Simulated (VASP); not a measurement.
# Vibrational modes of TiSb₂

TiSb₂, tetragonal, space group I4/mcm (No. 140). Drawn are two of the zone-centre modes. The arrows give direction and relative size of each atom's displacement. Modes computed with PBEsol in VASP (8 × 8 × 8 k-points), at the computed lattice constants.

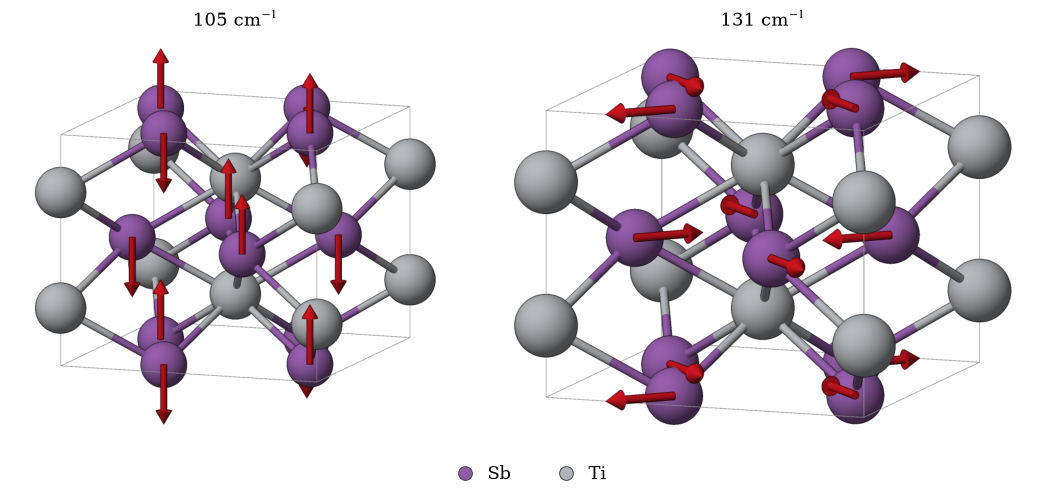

The mode at 105 cm⁻¹: the Ti atoms stay at rest and the Sb atoms move. The mode at 131 cm⁻¹: the Ti atoms stay at rest and the Sb atoms move.

Measured cost: 21 min on 4 MPI ranks of AMD EPYC 7R43 (Zen 3), shared host (VASP, DFPT phonons, PBEsol, TiSb2, 6 atoms, k-mesh 8×8×8, cutoff 450 eV).
